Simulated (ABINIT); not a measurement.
Two runs on AgBr (Fm-3m).

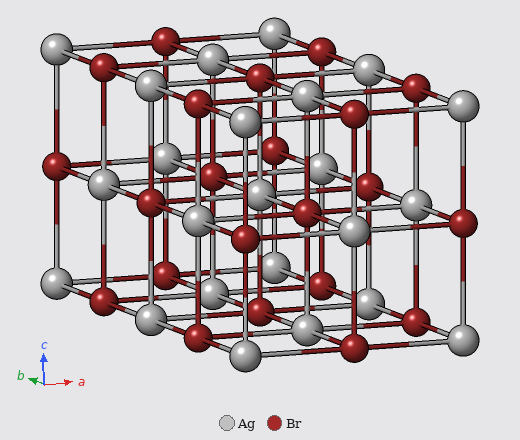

The structure (silver light grey, bromine red). 1×2×1 conventional cells are drawn. Some periodic images of atoms are drawn too.

The database entry behind the starting cell differs from later determinations by our own check (about 0.6 % short of the room-temperature cell), so it need not match the best structure at ambient conditions.

```cif
data_structure
_symmetry_space_group_name_H-M 'P 1'
_symmetry_Int_Tables_number 1
_cell_length_a 4.0590
_cell_length_b 4.0590
_cell_length_c 4.0590
_cell_angle_alpha 60.000
_cell_angle_beta 60.000
_cell_angle_gamma 60.000
_cell_volume 47.29
loop_
_atom_site_label
_atom_site_type_symbol
_atom_site_fract_x
_atom_site_fract_y
_atom_site_fract_z
_atom_site_occupancy
Ag1 Ag 0.00000 0.00000 0.00000 1
Br2 Br 0.50000 0.50000 0.50000 1
```

The cell and positions come from the Crystallography Open Database and are kept as given unless a step says otherwise.

The first (ABINIT, G0W0 on LDA, norm-conserving files, 4×4×4 mesh, 70 bands, screening to 141.5 eV, Godby-Needs plasmon pole) moved the gap on the mesh from 0.37 eV to 1.65 eV.

Question: What gap does the second give (ABINIT, one-shot COHSEX on LDA, norm-conserving files, 4×4×4 mesh, 70 bands, screening to 141.5 eV, static)?

2.25 eV, that is +0.61 eV from the first. The static limit lacks the factor Z and usually overshoots.

In the one-shot COHSEX run levels were corrected at 2 k points alone, so a gap called «on the mesh» is the least over those, and an edge elsewhere would be missed.

The 4×4×4 mesh is coarse for this cell, which bears on the long-range parts of exchange and screening.

Wall times in the study that this comes from, which may hold more runs than are used here (ABINIT, LDA, AgBr, 2 atoms, cutoff 39 Ha), all on 4 MPI ranks of Intel Xeon Platinum 8488C (Sapphire Rapids), shared host:

| run | k-mesh | bands | screening cutoff | frequencies | wall time |
| --- | --- | --- | --- | --- | --- |
| SCF | 6×6×6 | – | – | – | 10 s |
| states at fixed density | 4×4×4 | 162 | – | – | 78 s |
| screening | 4×4×4 | 70 | 5.2 Ha | plasmon pole | 29 s |
| G0W0 self-energy | 4×4×4 | 70 | 5.2 Ha | plasmon pole | 8 s |
| one-shot COHSEX self-energy | 4×4×4 | 70 | 5.2 Ha | – | 3.6 s |

Each time is that of one step. Some steps read the files of earlier runs, which need not all be listed here.

[Paths, hosts, dates, memory and timing lines, banners, echoed tables and standing remarks are left out of the program output.]

[Logs are printed without paths, hosts, clocks, repeated set-up lines and the standing remarks that a program may print on its own settings, such as how far it seeks lower states.]

[Runs of the session that timed out or met a known fault of the program may be left out.]

[Hosts, paths, dates, database ids (printed as entryN), source tags and the programs' standing remarks are cut or masked in the printed files.]

[G0W0 gaps are taken among the corrected bands and points alone; a level outside them can change the order at an edge.]

[Where the unnamed code stands beside ABINIT at settings called matched, ABINIT's density can come from a denser mesh and the files from another edition; pairs whose starting gaps differed by over 0.03 eV were left out, so agreement reads better than it is.]
